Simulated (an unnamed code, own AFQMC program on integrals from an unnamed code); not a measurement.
**BC (doublet): AFQMC on the coupled-cluster ladder, aug-cc-pVDZ**

How near does AFQMC come to the top of the ladder for BC (doublet)?

The runs use the unnamed code, Gaussian basis, and an in-house AFQMC program on its integrals; all values are calculated; aug-cc-pVDZ, frozen cores.

To be run: PBE (unrestricted); r2SCAN (unrestricted); PBE0 (unrestricted); B3LYP (unrestricted); wB97M-V (unrestricted); CCSD(T) on UHF; B2PLYP (unrestricted); CCSDT(Q) on UHF; CCSD(T) on UHF; CCSD(T) on UHF; PBE (unrestricted); r2SCAN (unrestricted); PBE0 (unrestricted); B3LYP (unrestricted); wB97M-V (unrestricted); B2PLYP (unrestricted); CCSD(T) on ROHF; CCSDT(Q) on ROHF; Phaseless AFQMC, CISD trial on ROHF; Phaseless AFQMC, single-determinant trial on ROHF; Free-projection AFQMC, CISD trial on ROHF.

7 further runs of the same task are left out: 7 that didn't finish.

**1. What is computed**

The geometry is a PBE0/def2-TZVP stationary point (not a proven minimum).

2 atoms, charge 0, spin multiplicity 2.

Atoms are counted from 1 here; the program's logs count them from 0.

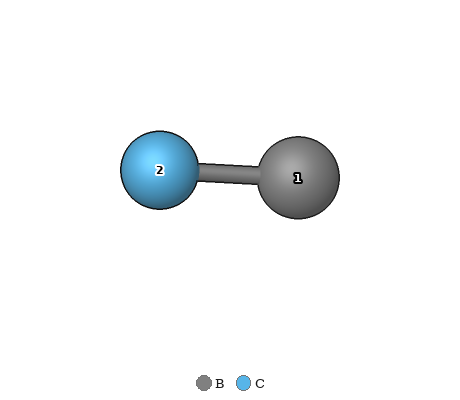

The geometry (boron grey, carbon blue); atoms are numbered from 1 in the order of the file.

**2. PBE (unrestricted)**

Contents of in.yaml:

```yaml
crystal:
  periodic: [false, false, false]
  atoms:
    - {symbol: B, position_ang: [0.000000, 0.000000, 0.000000]}
    - {symbol: C, position_ang: [0.000000, 0.000000, 1.488912]}
basis:
  gaussian: {orbitals: aug-cc-pVDZ}
magnetization: {spin_polarized: true, initial_magnetization: 1}
hamiltonian: {xc: {name: PBE}}
output: {orbitals: {seedname: orbitals}}
```

Launch:

```console
> dft run in.yaml --threads 1 --pin off --events-out ev --progress --plain --max-ram 5632MiB --backend cpu
```

Output (excerpt; [...] marks lines left out):

```text
Functional definition: PBE
  name "PBE"
  cite "Perdew, Burke & Ernzerhof, Phys. Rev. Lett. 77, 3865 (1996) doi:10.1103/PhysRevLett.77.3865"
  parent pbe
[...]
411 factors; their error is unknown
[...]
mean field -1702.58753441 eV, -62.5689378342 hartree, gradient 9.9e-6 eV, S^2 1.723403; 17 other end points of the search recorded, 0 dependent functions left out
reference -1702.58758500 eV, -62.5689396933 hartree; 6, 5 occupied and 40, 41 virtual orbitals, 411 factors
Total energy: -1702.58758500 eV, -62.5689396933 hartree
```

Run time: 4.1 s. Hardware: 1 thread of AMD EPYC 7R13 (Zen 3), shared host; peak memory 1.5 GiB.

From the report: ⟨S²⟩ of the determinant 1.723 (pure doublet: 0.75). The determinant is far from a pure spin state, so its energy mixes those of several spin states (harmless only where they are near-degenerate, as at dissociation).

**3. r2SCAN (unrestricted)**

Changes to in.yaml since step 2:

```diff
@@ -8,3 +8,2 @@
 magnetization: {spin_polarized: true, initial_magnetization: 1}
-hamiltonian: {xc: {name: PBE}}
-output: {orbitals: {seedname: orbitals}}
+hamiltonian: {xc: {name: r2SCAN}}
```

Same command.

Output (excerpt; [...] marks lines left out):

```text
Functional definition: r2SCAN
  name "r2SCAN"
  cite "Furness, Kaplan, Ning, Perdew & Sun, J. Phys. Chem. Lett. 11, 8208 (2020) doi:10.1021/acs.jpclett.0c02405"
  cite "Furness, Kaplan, Ning, Perdew & Sun, J. Phys. Chem. Lett. 11, 9248 (2020) doi:10.1021/acs.jpclett.0c03077"
  parent r2scan
[...]
411 factors; their error is unknown
[...]
mean field -1704.07892250 eV, -62.6237453358 hartree, gradient 1.9e-6 eV, S^2 1.772630; 13 other end points of the search recorded, 0 dependent functions left out
reference -1704.07894207 eV, -62.6237460548 hartree; 6, 5 occupied and 40, 41 virtual orbitals, 411 factors
Total energy: -1704.07894207 eV, -62.6237460548 hartree
```

Wall time 11 s (1 thread of AMD EPYC 7R13 (Zen 3), shared host); peak memory 1.5 GiB.

From the report: ⟨S²⟩ of the determinant 1.773 (pure doublet: 0.75). The determinant is far from a pure spin state, so its energy mixes those of several spin states (harmless only where they are near-degenerate, as at dissociation).

**4. PBE0 (unrestricted)**

Changes to in.yaml since step 3:

```diff
@@ -8,2 +8,3 @@
 magnetization: {spin_polarized: true, initial_magnetization: 1}
-hamiltonian: {xc: {name: r2SCAN}}
+hamiltonian: {xc: {name: PBE0}}
+output: {orbitals: {seedname: orbitals}}
```

The command is unchanged.

Output (excerpt; [...] marks lines left out):

```text
Functional definition: PBE0
  name "PBE0"
  cite "Adamo & Barone, J. Chem. Phys. 110, 6158 (1999) doi:10.1063/1.478522"
  cite "Perdew, Burke & Ernzerhof, Phys. Rev. Lett. 77, 3865 (1996) doi:10.1103/PhysRevLett.77.3865"
  parent pbe
[...]
411 factors; their error is unknown
[...]
mean field -1702.73637160 eV, -62.5744075002 hartree, gradient 3.6e-6 eV, S^2 1.765820; 6 other end points of the search recorded, 0 dependent functions left out
reference -1702.73640697 eV, -62.5744087999 hartree; 6, 5 occupied and 40, 41 virtual orbitals, 411 factors
Total energy: -1702.73640697 eV, -62.5744087999 hartree
```

Wall time 3.5 s (1 thread of AMD EPYC 7R13 (Zen 3), shared host); peak memory 1.5 GiB.

From the report: ⟨S²⟩ of the determinant 1.766 (pure doublet: 0.75). The determinant is far from a pure spin state, so its energy mixes those of several spin states (harmless only where they are near-degenerate, as at dissociation).

**5. B3LYP (unrestricted)**

Changes to in.yaml since step 4:

```diff
@@ -8,3 +8,2 @@
 magnetization: {spin_polarized: true, initial_magnetization: 1}
-hamiltonian: {xc: {name: PBE0}}
-output: {orbitals: {seedname: orbitals}}
+hamiltonian: {xc: {name: B3LYP}}
```

The command is unchanged.

Output (excerpt; [...] marks lines left out):

```text
Functional definition: B3LYP
  name "B3LYP"
  cite "Stephens, Devlin, Chabalowski & Frisch, J. Phys. Chem. 98, 11623 (1994) doi:10.1021/j100096a001"
  cite "Becke, Phys. Rev. A 38, 3098 (1988) doi:10.1103/PhysRevA.38.3098"
  cite "Lee, Yang & Parr, Phys. Rev. B 37, 785 (1988) doi:10.1103/PhysRevB.37.785"
  cite "Vosko, Wilk & Nusair, Can. J. Phys. 58, 1200 (1980) doi:10.1139/p80-159"
[...]
411 factors; their error is unknown
[...]
mean field -1705.19480193 eV, -62.6647531483 hartree, gradient 1.9e-6 eV, S^2 1.761683; 7 other end points of the search recorded, 0 dependent functions left out
reference -1705.19500928 eV, -62.6647607683 hartree; 6, 5 occupied and 40, 41 virtual orbitals, 411 factors
Total energy: -1705.19500928 eV, -62.6647607683 hartree
```

It took 4.4 s on 1 thread of AMD EPYC 7R13 (Zen 3), shared host; peak memory 1.5 GiB.

From the report: ⟨S²⟩ of the determinant 1.762 (pure doublet: 0.75). The determinant is far from a pure spin state, so its energy mixes those of several spin states (harmless only where they are near-degenerate, as at dissociation).

**6. wB97M-V (unrestricted)**

Changes to in.yaml since step 5:

```diff
@@ -8,2 +8,3 @@
 magnetization: {spin_polarized: true, initial_magnetization: 1}
-hamiltonian: {xc: {name: B3LYP}}
+hamiltonian: {xc: {name: wB97M-V}}
+output: {orbitals: {seedname: orbitals}}
```

The command is unchanged.

Output (excerpt; [...] marks lines left out):

```text
Functional definition: wB97M-V
  name "wB97M-V"
  cite "Mardirossian & Head-Gordon, J. Chem. Phys. 144, 214110 (2016) doi:10.1063/1.4952647"
  cite "Becke, J. Chem. Phys. 107, 8554 (1997) doi:10.1063/1.475007"
  cite "Vydrov & Van Voorhis, J. Chem. Phys. 133, 244103 (2010) doi:10.1063/1.3521275"
  # Of w^i u^j: cxij and so on, Table III.
[...]
  gx(w, u) = 1 - cx + cx01*u + cx10*w
[...]
      + integral(e_c_pw_mod_opposite_spin*gos(b97_w_opposite, b97_u_opposite)) + vv10(b, c)
411 factors; their error is unknown
239 factors; integrals over basis functions are off by at most 6.8e-6 eV
[...]
mean field -1704.24296824 eV, -62.6297739056 hartree, gradient 4.9e-6 eV, S^2 1.756239; 6 other end points of the search recorded, 0 dependent functions left out
reference -1704.24302278 eV, -62.6297759096 hartree; 6, 5 occupied and 40, 41 virtual orbitals, 411 factors
Total energy: -1704.24302278 eV, -62.6297759096 hartree
```

It took 9 s on 1 thread of AMD EPYC 7R13 (Zen 3), shared host; peak memory 1.5 GiB.

From the report: ⟨S²⟩ of the determinant 1.756 (pure doublet: 0.75). The determinant is far from a pure spin state, so its energy mixes those of several spin states (harmless only where they are near-degenerate, as at dissociation).

**7. CCSD(T) on UHF**

Changes to in.yaml since step 6:

```diff
@@ -8,3 +8,2 @@
 magnetization: {spin_polarized: true, initial_magnetization: 1}
-hamiltonian: {xc: {name: wB97M-V}}
-output: {orbitals: {seedname: orbitals}}
+correlation: {method: ccsd_t, electrons: outside_noble_gas, hamiltonian_folder: ham}
```

Launch:

```console
> dft run in.yaml --threads 1 --pin off --events-out ev --progress --plain --max-ram 16896MiB --backend cuda --devices 0, --max-vram 18GiB
```

Output (excerpt; [...] marks lines left out):

```text
Functional definition: HF
  name "HF"
  cite "Fock, Z. Phys. 61, 126 (1930) doi:10.1007/BF01340294"
  parent pbe
[...]
470 factors; integrals over basis functions are off by at most 1.1e-3 eV
[...]
mean field -1695.62670527 eV, -62.3131320815 hartree, gradient 1.9e-6 eV, S^2 2.017322; 28 other end points of the search recorded, 0 dependent functions left out
determinant -1695.62670527 eV, -62.3131320815 hartree, with singles and doubles -1699.85539038 eV, -62.4685333931 hartree
[...]
reference -1695.62670527 eV, -62.3131320815 hartree; 4, 3 occupied and 40, 41 virtual orbitals, 470 factors
second order -2.97502676 eV of doubles, -0.00000000 eV of singles
cycle   1  -4.29148288 eV  change   -2.1e-6 eV  update   4.9e-6
perturbative correction -0.34638873 eV, -0.0127295510 hartree
WARN: the results are in doubt because among natural orbitals full CI differs from the method by +0.094 eV
Total energy: -1700.26457687 eV, -62.4835707193 hartree
In doubt: among natural orbitals full CI differs from the method by +0.094 eV
```

Run time: 33 s. Hardware: 1 × NVIDIA H100 80GB HBM3 with 1 thread of AMD EPYC 7R13 (Zen 3), shared host; peak host memory 1.5 GiB.

From the report: ⟨S²⟩ of the determinant 2.017 (pure doublet: 0.75); correlation -4.6379 eV; T1 0.127; largest double amplitude 0.09. The determinant is far from a pure spin state, so its energy mixes those of several spin states (harmless only where they are near-degenerate, as at dissociation). The program marks this result as in doubt; its last lines say why.

This run also writes the integrals to the folder ham.

**8. B2PLYP (unrestricted)**

Changes to in.yaml since step 7:

```diff
@@ -8,2 +8,3 @@
 magnetization: {spin_polarized: true, initial_magnetization: 1}
-correlation: {method: ccsd_t, electrons: outside_noble_gas, hamiltonian_folder: ham}
+hamiltonian: {xc: {name: B2PLYP}}
+correlation: {electrons: outside_noble_gas}
```

Launch:

```console
> dft run in.yaml --threads 1 --pin off --events-out ev --progress --plain --max-ram 5632MiB --backend cpu
```

Output (excerpt; [...] marks lines left out):

```text
Functional definition: B2PLYP
  name "B2PLYP"
  cite "Grimme, J. Chem. Phys. 124, 034108 (2006) doi:10.1063/1.2148954"
  cite "Becke, Phys. Rev. A 38, 3098 (1988) doi:10.1103/PhysRevA.38.3098"
  cite "Lee, Yang & Parr, Phys. Rev. B 37, 785 (1988) doi:10.1103/PhysRevB.37.785"
[...]
470 factors; integrals over basis functions are off by at most 1.1e-3 eV
[...]
mean field -1701.90114450 eV, -62.5437134703 hartree, gradient 5.3e-9 eV, S^2 1.770066; 10 other end points of the search recorded, 0 dependent functions left out
2 core orbitals not correlated: weight in the atoms' cores, before any rotation towards them, 1.000 or more for the frozen orbitals, at most 0.000 for the correlated occupied ones
reference -1701.90127232 eV, -62.5437181676 hartree; 4, 3 occupied and 40, 41 virtual orbitals, 470 factors
second order -4.63927636 eV of doubles, -0.00000000 eV of singles
Total energy: -1703.15387694 eV, -62.5897505383 hartree
```

It took 5.5 s on 1 thread of AMD EPYC 7R13 (Zen 3), shared host; peak memory 1.5 GiB.

From the report: ⟨S²⟩ of the determinant 1.770 (pure doublet: 0.75). The determinant is far from a pure spin state, so its energy mixes those of several spin states (harmless only where they are near-degenerate, as at dissociation).

**9. CCSDT(Q) on UHF**

Changes to in.yaml since step 8:

```diff
@@ -8,3 +8,2 @@
 magnetization: {spin_polarized: true, initial_magnetization: 1}
-hamiltonian: {xc: {name: B2PLYP}}
-correlation: {electrons: outside_noble_gas}
+correlation: {method: ccsdt_q, electrons: outside_noble_gas}
```

Launch:

```console
> dft run in.yaml --threads 1 --pin off --events-out ev --progress --plain --max-ram 16896MiB --backend cuda --devices 0, --max-vram 18GiB
```

Output (excerpt; [...] marks lines left out):

```text
Functional definition: HF
  name "HF"
  cite "Fock, Z. Phys. 61, 126 (1930) doi:10.1007/BF01340294"
  parent pbe
[...]
745 factors; integrals over basis functions are off by at most 1.2e-7 eV
[...]
mean field -1695.62670973 eV, -62.3131322454 hartree, gradient 8.9e-6 eV, S^2 2.017323; 27 other end points of the search recorded, 0 dependent functions left out
determinant -1695.62670973 eV, -62.3131322454 hartree, with singles and doubles -1699.85539345 eV, -62.4685335058 hartree
[...]
second order -2.97502482 eV of doubles, -0.00000000 eV of singles
cycle   1  -3.56618837 eV  change   -5.9e-1 eV  update   1.0e-1
[...]
cycle  54  -4.92301374 eV  change    5.5e-7 eV  update   2.7e-7
perturbative correction -0.16125089 eV, -0.0059258608 hartree
WARN: the results are in doubt because among natural orbitals full CI differs from the method by +0.531 eV
Total energy: -1700.71097435 eV, -62.4999755242 hartree
In doubt: among natural orbitals full CI differs from the method by +0.531 eV
```

It took 28 s on 1 × NVIDIA H100 80GB HBM3 with 1 thread of AMD EPYC 7R13 (Zen 3), shared host; peak host memory 1.5 GiB.

From the report: ⟨S²⟩ of the determinant 2.017 (pure doublet: 0.75); correlation -5.0843 eV; T1 0.109; largest double amplitude 0.42. The determinant is far from a pure spin state, so its energy mixes those of several spin states (harmless only where they are near-degenerate, as at dissociation). Mind the lines of doubt at the end of the log.

**10. CCSD(T) on UHF**

Contents of in.yaml:

```yaml
crystal:
  periodic: [false, false, false]
  atoms:
    - {symbol: B, position_ang: [0.000000, 0.000000, 0.000000]}
    - {symbol: C, position_ang: [0.000000, 0.000000, 1.488912]}
basis:
  gaussian: {orbitals: "def2-TZVPPD.json"}
magnetization: {spin_polarized: true, initial_magnetization: 1}
correlation: {method: ccsd_t, electrons: outside_noble_gas}
```

Same command.

Output (excerpt; [...] marks lines left out):

```text
Functional definition: HF
  name "HF"
  cite "Fock, Z. Phys. 61, 126 (1930) doi:10.1007/BF01340294"
  parent pbe
[...]
458 factors; integrals over basis functions are off by at most 9.4e-4 eV
[...]
mean field -1695.92593657 eV, -62.3241286291 hartree, gradient 1.3e-6 eV, S^2 2.030718; 23 other end points of the search recorded, 0 dependent functions left out
determinant -1695.92593657 eV, -62.3241286291 hartree, with singles and doubles -1700.76790499 eV, -62.5020676865 hartree
[...]
second order -3.59438098 eV of doubles, -0.00000000 eV of singles
cycle   1  -4.85510965 eV  change   -2.4e-6 eV  update   4.8e-6
[...]
cycle   4  -4.85511873 eV  change   -1.5e-6 eV  update   1.8e-6
perturbative correction -0.40410038 eV, -0.0148504150 hartree
WARN: the results are in doubt because among natural orbitals full CI differs from the method by +0.084 eV
Total energy: -1701.18515568 eV, -62.5174013667 hartree
In doubt: among natural orbitals full CI differs from the method by +0.084 eV
```

It took 26 s on 1 × NVIDIA H100 80GB HBM3 with 1 thread of AMD EPYC 7R13 (Zen 3), shared host; peak host memory 1.5 GiB.

From the report: ⟨S²⟩ of the determinant 2.031 (pure doublet: 0.75); correlation -5.2592 eV; T1 0.120; largest double amplitude 0.08. The determinant is far from a pure spin state, so its energy mixes those of several spin states (harmless only where they are near-degenerate, as at dissociation). The program marks this result as in doubt; its last lines say why.

**11. CCSD(T) on UHF**

Changes to in.yaml since step 10:

```diff
@@ -6,3 +6,3 @@
 basis:
-  gaussian: {orbitals: "def2-TZVPPD.json"}
+  gaussian: {orbitals: "def2-QZVPPD.json"}
 magnetization: {spin_polarized: true, initial_magnetization: 1}
```

Same command.

Output (excerpt; [...] marks lines left out):

```text
Functional definition: HF
  name "HF"
  cite "Fock, Z. Phys. 61, 126 (1930) doi:10.1007/BF01340294"
  parent pbe
[...]
751 factors; integrals over basis functions are off by at most 1.2e-3 eV
[...]
mean field -1695.98798763 eV, -62.3264089636 hartree, gradient 4.9e-6 eV, S^2 2.032007; 24 other end points of the search recorded, 0 dependent functions left out
determinant -1695.98798763 eV, -62.3264089636 hartree, with singles and doubles -1701.10117236 eV, -62.5143150364 hartree
[...]
second order -3.87143648 eV of doubles, -0.00000000 eV of singles
cycle   1  -5.06623408 eV  change   -1.6e-6 eV  update   4.6e-6
[...]
cycle   4  -5.06623898 eV  change   -1.3e-6 eV  update   1.9e-6
perturbative correction -0.42570201 eV, -0.0156442602 hartree
WARN: the results are in doubt because among natural orbitals full CI differs from the method by +0.083 eV
Total energy: -1701.47992862 eV, -62.5282340724 hartree
In doubt: among natural orbitals full CI differs from the method by +0.083 eV
```

Wall time 44 s (1 × NVIDIA H100 80GB HBM3 with 1 thread of AMD EPYC 7R13 (Zen 3), shared host); peak host memory 1.5 GiB.

From the report: ⟨S²⟩ of the determinant 2.032 (pure doublet: 0.75); correlation -5.4919 eV; T1 0.119; largest double amplitude 0.08. The determinant is far from a pure spin state, so its energy mixes those of several spin states (harmless only where they are near-degenerate, as at dissociation). The program marks this result as in doubt; its last lines say why.

**12. PBE (unrestricted)**

Contents of in.yaml:

```yaml
crystal:
  periodic: [false, false, false]
  atoms:
    - {symbol: B, position_ang: [0.000000, 0.000000, 0.000000]}
    - {symbol: C, position_ang: [0.000000, 0.000000, 1.488912]}
basis:
  gaussian: {orbitals: def2-TZVPD}
magnetization: {spin_polarized: true, initial_magnetization: 1}
hamiltonian: {xc: {name: PBE}}
output: {orbitals: {seedname: orbitals}}
```

Launch:

```console
> dft run in.yaml --threads 1 --pin off --events-out ev --progress --plain --max-ram 5632MiB --backend cpu
```

Output (excerpt; [...] marks lines left out):

```text
Functional definition: PBE
  name "PBE"
  cite "Perdew, Burke & Ernzerhof, Phys. Rev. Lett. 77, 3865 (1996) doi:10.1103/PhysRevLett.77.3865"
  parent pbe
[...]
339 factors; their error is unknown
[...]
mean field -1702.87191459 eV, -62.5793886130 hartree, gradient 7.7e-6 eV, S^2 1.719258; 17 other end points of the search recorded, 0 dependent functions left out
reference -1702.87194888 eV, -62.5793898734 hartree; 6, 5 occupied and 68, 69 virtual orbitals, 339 factors
Total energy: -1702.87194888 eV, -62.5793898734 hartree
```

Wall time 6.5 s (1 thread of AMD EPYC 7R13 (Zen 3), shared host); peak memory 1.5 GiB.

From the report: ⟨S²⟩ of the determinant 1.719 (pure doublet: 0.75). The determinant is far from a pure spin state, so its energy mixes those of several spin states (harmless only where they are near-degenerate, as at dissociation).

**13. r2SCAN (unrestricted)**

Changes to in.yaml since step 12:

```diff
@@ -8,3 +8,2 @@
 magnetization: {spin_polarized: true, initial_magnetization: 1}
-hamiltonian: {xc: {name: PBE}}
-output: {orbitals: {seedname: orbitals}}
+hamiltonian: {xc: {name: r2SCAN}}
```

Same command.

Output (excerpt; [...] marks lines left out):

```text
Functional definition: r2SCAN
  name "r2SCAN"
  cite "Furness, Kaplan, Ning, Perdew & Sun, J. Phys. Chem. Lett. 11, 8208 (2020) doi:10.1021/acs.jpclett.0c02405"
  cite "Furness, Kaplan, Ning, Perdew & Sun, J. Phys. Chem. Lett. 11, 9248 (2020) doi:10.1021/acs.jpclett.0c03077"
  parent r2scan
[...]
339 factors; their error is unknown
[...]
mean field -1704.35692095 eV, -62.6339615904 hartree, gradient 1.9e-6 eV, S^2 1.777948; 14 other end points of the search recorded, 0 dependent functions left out
reference -1704.35693499 eV, -62.6339621063 hartree; 6, 5 occupied and 68, 69 virtual orbitals, 339 factors
Total energy: -1704.35693499 eV, -62.6339621063 hartree
```

Run time: 13 s. Hardware: 1 thread of AMD EPYC 7R13 (Zen 3), shared host; peak memory 1.5 GiB.

From the report: ⟨S²⟩ of the determinant 1.778 (pure doublet: 0.75). The determinant is far from a pure spin state, so its energy mixes those of several spin states (harmless only where they are near-degenerate, as at dissociation).

**14. PBE0 (unrestricted)**

Changes to in.yaml since step 13:

```diff
@@ -8,2 +8,3 @@
 magnetization: {spin_polarized: true, initial_magnetization: 1}
-hamiltonian: {xc: {name: r2SCAN}}
+hamiltonian: {xc: {name: PBE0}}
+output: {orbitals: {seedname: orbitals}}
```

Launched as before.

Output (excerpt; [...] marks lines left out):

```text
Functional definition: PBE0
  name "PBE0"
  cite "Adamo & Barone, J. Chem. Phys. 110, 6158 (1999) doi:10.1063/1.478522"
  cite "Perdew, Burke & Ernzerhof, Phys. Rev. Lett. 77, 3865 (1996) doi:10.1103/PhysRevLett.77.3865"
  parent pbe
[...]
339 factors; their error is unknown
[...]
mean field -1702.99683866 eV, -62.5839794881 hartree, gradient 3.4e-6 eV, S^2 1.767031; 6 other end points of the search recorded, 0 dependent functions left out
reference -1702.99686398 eV, -62.5839804186 hartree; 6, 5 occupied and 68, 69 virtual orbitals, 339 factors
Total energy: -1702.99686398 eV, -62.5839804186 hartree
```

Wall time 6 s (1 thread of AMD EPYC 7R13 (Zen 3), shared host); peak memory 1.5 GiB.

From the report: ⟨S²⟩ of the determinant 1.767 (pure doublet: 0.75). The determinant is far from a pure spin state, so its energy mixes those of several spin states (harmless only where they are near-degenerate, as at dissociation).

(Continued in part 2 of 2.)
